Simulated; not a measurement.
NbC: density-of-states calculation

The run: density-of-states calculation of NbC (2 atoms in the cell). Method and program: DFT PBE0 form with exact-exchange fraction 0.05, scalar-relativistic, plane waves, PAW, no spin polarisation.

The structure derives from an entry of the Crystallography Open Database.

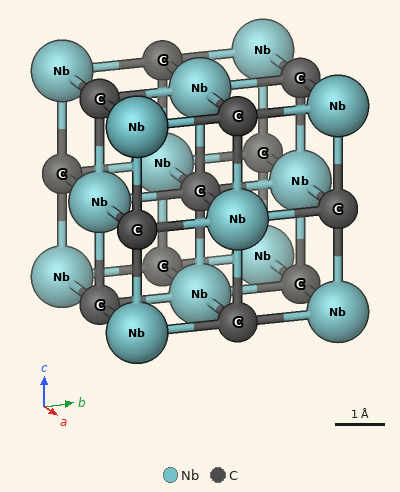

*The input geometry (ball-and-stick view of the cell 4 times as large as that of the calculation, set on its symmetry axes, seen slightly off an axis). An atom can appear more than once, as a periodic image.*

Input
```yaml
crystal:
  lattice:
    - [0.0, 2.2, 2.2]
    - [2.2, 0.0, 2.2]
    - [2.2, 2.2, 0.0]
  atoms:
    - { symbol: Nb, position: [0.0, 0.0, 0.0] }
    - { symbol: C, position: [0.5, 0.5, 0.5] }
basis:
  ecutwfc: 420
  ecutrho_ratio: 4
kpoints:
  mp_grid: { grid: [8, 8, 8] }
hamiltonian:
  xc: { exchange: pbe, correlation: pbe, exx: { coeff: 0.05 } }
scf:
  occupations: { method: gaussian, width: 0.05 }
  n_extra_bands: 9
output:
  forces: true
  stress: true
  eigenvalues: true
  populations: true
  dos: { projected: true, de: 0.02 }
```

Command:
```bash
dft run input.yaml --threads 4 --pin off --max-ram 8192MiB --backend cpu --events-out ev --progress --plain --runs-dir out
```

Log
```
Warning: output.stress: scf.convergence.dr2_threshold = 1e-7 eV (the SCF's general default) is looser than the 2e-10 eV advised for a printed stress (1e-10 eV for each atom of the cell: 2). What an SCF threshold leaves in a stress goes as its square root, and in the free energy as the threshold itself, and one threshold admits the most on a small cell: of the crystals measured, under no hybrid functional and no lock of the moments, on runs that ended without the residual-converged pass, on stresses that held no estimate of that error, the worst erred by over 100 MPa in a component at 1e-7 eV an atom and by under 5 at 1e-10. Set scf.convergence.dr2_threshold to 2e-10 eV or tighter. The threshold is an SCF's pass mark: one that does not reach it within its budget of iterations ends unconverged, or closes short of it on a stop that the run arms, and scf.convergence.dr2_threshold's page says what that costs each kind of run
Warning: output.stress: scf.exx.energy_threshold = 1e-6 eV is looser than the 2e-8 eV advised for a stress under a hybrid functional (1e-8 eV for each atom of the cell: 2). Every SCF of the exchange loop can meet its threshold on dr2 while the loop round them stops early: no threshold on dr2 bounds what that leaves in the stress. Set scf.exx.energy_threshold to 2e-8 eV or tighter. The threshold is the loop's pass mark: a loop that does not reach it within its budget of cycles ends unconverged, and scf.exx.energy_threshold's page has the law
scf.n_extra_bands = 9 over 9 filled bands (N_el = 17.0): the run solves 18 bands
Engine: dft, aarch64-unknown-linux-gnu
Pseudopotentials: kind: paw
Pseudopotential: Nb, paw, valence charge 13, recommended cutoff 420 eV (normal), Nb.paw
Pseudopotential: C, paw, valence charge 4, recommended cutoff 420 eV (normal), C.paw
Functional definition: unnamed
  parameter a_1 = 0.05
  exchange = (1 - a_1)*pbe_x + a_1*exact_x
  correlation = pbe_c
Crystal: 2 atoms, lattice volume = 21.296 Å³
Basis set: ecut = 420 eV, 411 PW (Γ), exchange–correlation on 48×48×48 points (8 copies of the dense FFT grid, shifted against one another)
Bands: 18, of which v1, the nominal top of the filled ones, is band 9 counted from 1 (8 counted from 0)
Symmetry: 48 space group operations
Space group: Fm-3m (ITA 225), of the structure as read, at distance tolerance 2.8e-5 Å
k-points: 29 of 512
Non-local potential: Nb, projectors of the file, l = 0: 3, l = 1: 2, l = 2: 2, l = 3: 1
Non-local potential: C, projectors of the file, l = 0: 2, l = 1: 2, l = 2: 1
PAW form: soft (Blöchl's): semilocal exchange-correlation on the pseudo side does not see the compensation charge
PAW frozen core: Nb, regenerated for the run's functional, and the local potential with it (the file was generated under x = pbe(κ = 0.804, μ = 0.2195149727645171), c = pbe(β = 0.06672455060314922))
PAW frozen core: C, regenerated for the run's functional, and the local potential with it (the file was generated under x = pbe(κ = 0.804, μ = 0.2195149727645171), c = pbe(β = 0.06672455060314922))
PAW one-centre angular grid: Nb, 590 points (default); XC on 64 Gauss nodes
PAW one-centre angular grid: C, 110 points (default); XC on 64 Gauss nodes
Initial density: superposition of atomic densities (neutral atoms: chi_scale 0, normalization atom), corrected by the library's trained network
Initial wavefunctions: pseudopotential atomic-orbital guess
Functional: x = pbe(κ = 0.804, μ = 0.2195149727645171), c = pbe(β = 0.06672455060314922), warm-up for x = 0.95 pbe(κ = 0.804, μ = 0.2195149727645171) + 0.05 exact, c = pbe(β = 0.06672455060314922)
SCF iter   1: F=—  HF=-4804.236425 eV  |F-HF|=—  |Δ(HF+E_count)|=         —  Δρ=3.55e-3  dr2=3.14e-3  ethr=1.77e-3  ⟨swp⟩=7.7  Hψ=2313  notcnv=0
preconditioner: auto → none  [insulator: Δε(μ)=0.329 eV  Ē_g=15.738 eV  σ=0.050 eV  W_gap=0.53  n_scr=8 (ndim 8)  ℏωp=24.1 eV  f_vac=0.000  D(μ)=1.26/eV (n_scr^D=14)]
SCF iter   2: F=—  HF=-4804.236069 eV  |F-HF|=—  |Δ(HF+E_count)|=   3.55e-4  Δρ=1.73e-3  dr2=7.34e-4  ethr=1.85e-5  ⟨swp⟩=2.7  Hψ=897  notcnv=0  defer=10
iter 3 solved again at ethr=5.97e-9 eV; its pass at ethr=4.32e-6 eV (dr2=1.02e-6 eV) is discarded
SCF iter   3: F=—  HF=-4804.235954 eV  |F-HF|=—  |Δ(HF+E_count)|=   1.15e-4  Δρ=1.03e-4  dr2=1.00e-6  ethr=5.97e-9  ⟨swp⟩=4.0  Hψ=1904  notcnv=0  defer=1
SCF iter   4: F=—  HF=-4804.235954 eV  |F-HF|=—  |Δ(HF+E_count)|=   2.62e-7  Δρ=8.69e-6  dr2=9.67e-9  ethr=5.88e-9  ⟨swp⟩=2.0  Hψ=778  notcnv=0
SCF iter   5: F=-4804.235954 eV  HF=-4804.235954 eV  |F-HF|=1.02e-10  |Δ(HF+E_count)|=  7.15e-10  Δρ=1.83e-6  dr2=2.12e-10  ethr=5.69e-11  ⟨swp⟩=3.0  Hψ=859  notcnv=0
SCF 1 converged in 5 iterations: F = -4804.235954 eV  dr2 = 2.12e-10
  greatest PAW one-centre occupation: 0.998 electrons in one spin orbital (limit 2), on the Nb atom at site 0 (counted from 0), in its partial waves of l = 0
Initial density: handed on by an earlier stage of this run
Initial wavefunctions: those handed on with the density
Functional: x = 0.95 pbe(κ = 0.804, μ = 0.2195149727645171) + 0.05 exact, c = pbe(β = 0.06672455060314922)
Frozen-core exchange: fock
iter 1 solved again at ethr=1.36e-5 eV; its pass at ethr=1.00e-1 eV (dr2=2.31e-3 eV) is discarded
SCF iter   1: F=—  HF=-4804.605399 eV  |F-HF|=—  |Δ(HF+E_count)|=         —  Δρ=2.93e-3  dr2=2.41e-3  ethr=1.36e-5  ⟨swp⟩=3.6  Hψ=2069  notcnv=0
preconditioner: auto → none  [insulator: Δε(μ)=0.376 eV  Ē_g=16.245 eV  σ=0.050 eV  W_gap=0.50  n_scr=8 (ndim 8)  ℏωp=24.1 eV  f_vac=0.000  D(μ)=1.08/eV (n_scr^D=14)]
SCF iter   2: F=—  HF=-4804.604860 eV  |F-HF|=—  |Δ(HF+E_count)|=   5.40e-4  Δρ=1.87e-3  dr2=7.33e-4  ethr=1.36e-5  ⟨swp⟩=2.8  Hψ=874  notcnv=0
SCF iter   3: F=—  HF=-4804.604704 eV  |F-HF|=—  |Δ(HF+E_count)|=   1.56e-4  Δρ=5.28e-4  dr2=3.85e-5  ethr=4.28e-6  ⟨swp⟩=2.1  Hψ=780  notcnv=0
SCF iter   4: F=—  HF=-4804.604693 eV  |F-HF|=—  |Δ(HF+E_count)|=   1.17e-5  Δρ=1.39e-4  dr2=2.01e-6  ethr=2.26e-7  ⟨swp⟩=2.8  Hψ=829  notcnv=0
SCF iter   5: F=—  HF=-4804.604692 eV  |F-HF|=—  |Δ(HF+E_count)|=   2.89e-7  Δρ=4.10e-5  dr2=3.07e-7  ethr=1.18e-8  ⟨swp⟩=2.3  Hψ=1010  notcnv=0  defer=6
SCF iter   6: F=-4804.604692 eV  HF=-4804.604692 eV  |F-HF|=8.78e-10  |Δ(HF+E_count)|=   8.02e-8  Δρ=4.88e-6  dr2=3.39e-9  ethr=1.81e-9  ⟨swp⟩=2.4  Hψ=965  notcnv=0  defer=9
SCF 2 converged in 6 iterations: F = -4804.604692 eV  dr2 = 3.39e-9
hybrid outer 1: dexx = +6.427e-5 eV, tail = 2.00e-8 eV
Frozen-core exchange: fock
SCF iter   1: F=—  HF=-4804.604692 eV  |F-HF|=—  |Δ(HF+E_count)|=         —  Δρ=5.62e-6  dr2=4.69e-9  ethr=7.84e-10  ⟨swp⟩=6.6  Hψ=1667  notcnv=0
preconditioner: auto → none  [insulator: Δε(μ)=0.366 eV  Ē_g=16.233 eV  σ=0.050 eV  W_gap=0.50  n_scr=8 (ndim 8)  ℏωp=24.1 eV  f_vac=0.000  D(μ)=1.07/eV (n_scr^D=14)]
SCF iter   2: F=-4804.604692 eV  HF=-4804.604692 eV  |F-HF|=6.91e-10  |Δ(HF+E_count)|=   1.03e-9  Δρ=2.32e-6  dr2=9.35e-10  ethr=2.76e-11  ⟨swp⟩=3.2  Hψ=880  notcnv=0  defer=3
SCF 3 converged in 2 iterations: F = -4804.604692 eV  dr2 = 9.35e-10
  Residual-converged pass: ⟨swp⟩=2.2  Hψ=778  notcnv=0  max |occ|·‖R‖ = 2.3e-6 eV (tolerance 2.4e-6 eV)  dr2=9.34e-10  dr2_onsite=2.49e-11  max |Δocc| = 8.0e-14
```

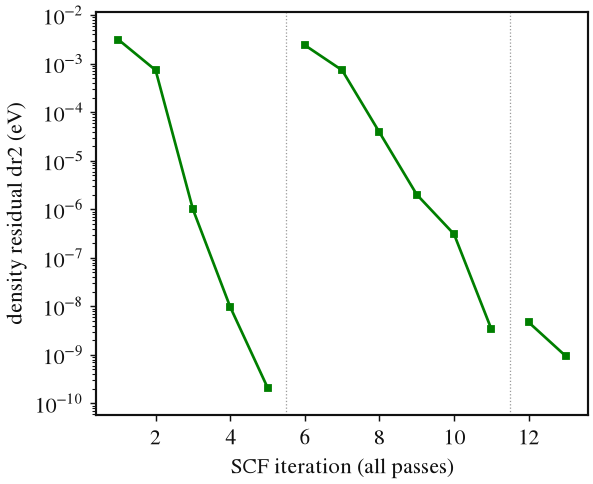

*Convergence of the self-consistent field: density residual dr2 against the SCF iteration. The run starts with a semilocal functional; after that each stretch between dotted lines is one SCF of the hybrid functional between two exact rebuilds of the exchange operator by the outer loop. Early passes are stopped at a loose threshold.*

The passes take 5, 6 and 2 iterations.

```
hybrid outer 2: dexx = +9.464e-11 eV, tail = 1.92e-9 eV, Δε = 6.01e-5 eV (about 2.02e-5 eV left of the loop's levels)
hybrid SCF converged: 2 outer / 8 inner (+5 warm-up), last move |dexx| = 9.46e-11 eV, tail = 1.92e-9 eV
Stability not checked: this state was not tested for a lower state beside it, because the functional holds exact exchange (a hybrid, or Hartree-Fock), whose exchange loop this test does not read (fock_operator; see scf.lower_state_search)
Free energy (F): -4804.604692 eV
Frozen-core exchange: fock
Harris-Foulkes:  -4804.604692 eV  (|F-HF|=6.91e-10)
Internal energy: -4804.603351 eV  (E = F + TS)
E sigma→0 (E₀):  -4804.604022 eV
Entropy (-TS):   -0.001341 eV (-0.671 meV/atom)
Fermi energy:    20.031595 eV
--- Per-component energies (eV) ---
  E_band       = -24.367211
  E_kinetic    = 488.505184
  E_local      = -669.727296  (includes V_loc(G=0)·N_el)
  E_nonlocal   = 143.635738
  E_hartree    = 204.757663
  E_xc         = -216.266019
  E_vxc        = -263.894560  (∫ρ·V_xc dr)
  E_exx        = -10.499577  (= α·E_x^exact, valence–valence)
  E_paw        = -3171.546645  (= ΣΔE_a)
  E_vpaw       = -111.403076  (= ΣTr[D̂ρ^β])
  E_aug_tail   = 0.000018  (compensation charges beyond the density's cutoff)
  E_ewald      = -1573.376778
  E_core_change = -0.085639  (= ΣΔE_core)
  E_smearing   = -0.001341  (= −TS)
  E_closure    = 0.000000  (closes the sum)
  Σ components = -4804.604692   (vs F -4804.604692, Δ=0.00e0)
--- Forces (eV/Å), atoms counted from 1 ---
  atom   1  Nb    -0.00000000     0.00000000     0.00000000
  atom   2  C      0.00000000    -0.00000000    -0.00000000
  max |Σ_I F_I| component: 1.71e-30 eV/Å
--- Stress (GPa, compression-positive) ---
       18.078649      -0.000000       0.000000
        0.000000      18.078649      -0.000000
       -0.000000      -0.000000      18.078649
  P = ⅓ Tr σ = 18.0786 GPa (180.786 kbar)
--- Band table (eV; the first three rows and the last of 29) ---
  k-point 0: bands = ["-36.7430", "-12.1311", "-12.1311", "-12.1311", "5.6504", "18.3198", "18.3198", "18.3198", "19.4701", "19.4701", "19.4701", "20.2904", "20.2904", "28.2381", "29.9365", "43.1936", "43.1936", "43.1936"]
  k-point 1: bands = ["-36.7233", "-12.2921", "-12.1455", "-12.1455", "6.0762", "16.8427", "17.2683", "17.2683", "18.9959", "18.9959", "20.3058", "22.6762", "22.6762", "28.9030", "30.9252", "40.6932", "41.4212", "41.4212"]
  k-point 2: bands = ["-36.6753", "-12.6648", "-12.1799", "-12.1799", "7.1986", "14.7179", "15.5869", "15.5869", "20.1304", "20.1304", "21.1461", "25.6314", "25.6314", "29.6146", "32.9313", "37.7438", "37.7438", "38.8883"]
  k-point 28: bands = ["-36.5609", "-12.7598", "-12.7598", "-12.5004", "7.8737", "14.7311", "15.0686", "15.0686", "21.5716", "21.5716", "23.5274", "25.5969", "25.9057", "33.5568", "33.5568", "34.4877", "37.7143", "39.9551"]
--- Löwdin populations: 2 sites ---
  site symbol       q [e]
     0     Nb     12.3136
     1      C      4.6386
  spilling = 0.002811 (of n_electrons = 17.000000)
```

File populations.tsv
```
# site	symbol	l	j	q
# orbitals = lowdin
# n_electrons = 17.000000
# spilling = 0.002811
0	Nb	0_4S	-	1.888242
0	Nb	0_5S	-	0.463133
0	Nb	1_4P	-	5.979841
0	Nb	2_4D	-	3.982349
1	C	0_2S	-	1.253693
1	C	1_2P	-	3.384950
```

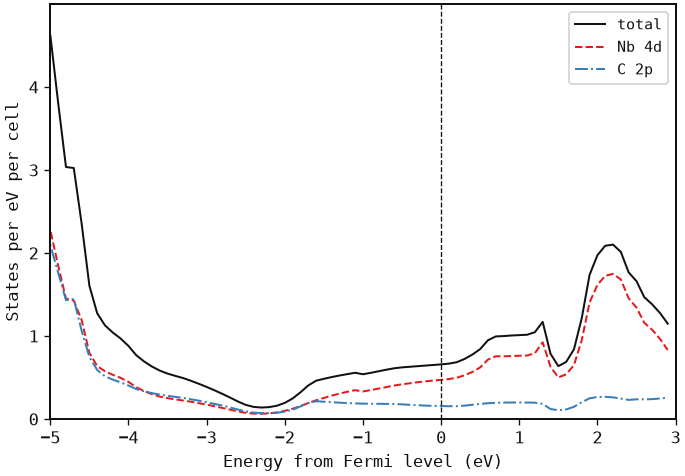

*Density of states (projected on Löwdin-orthogonalised atomic shells), with energies from the Fermi level.*

There are states at the Fermi level: a metal at this level of theory.

Key numbers

| quantity | value |
| --- | --- |
| outcome | converged |
| space group (tolerance 0.01 Å) | Fm-3m (225) |
| electrons treated | 17 |
| free energy | −4804.6047 eV |
| Fermi energy | 20.032 eV |
| gap on the k-point mesh | none (metallic) |
| pressure | 18.08 GPa |
| largest force (length of the vector) | under 0.001 eV/Å |
| hardware | 4 threads of Arm Neoverse V1, 24 GiB of memory available, shared host |
| wall time | 11 s (CPU time 40 s) |
| peak memory | 1.5 GiB |

Notes

Warnings of the run: the exchange loop's threshold is looser than advised for the stress; the SCF threshold is looser than advised for the printed stress. The cell is under a pressure of 18.1 GPa at this level, so it is not at its equilibrium volume.
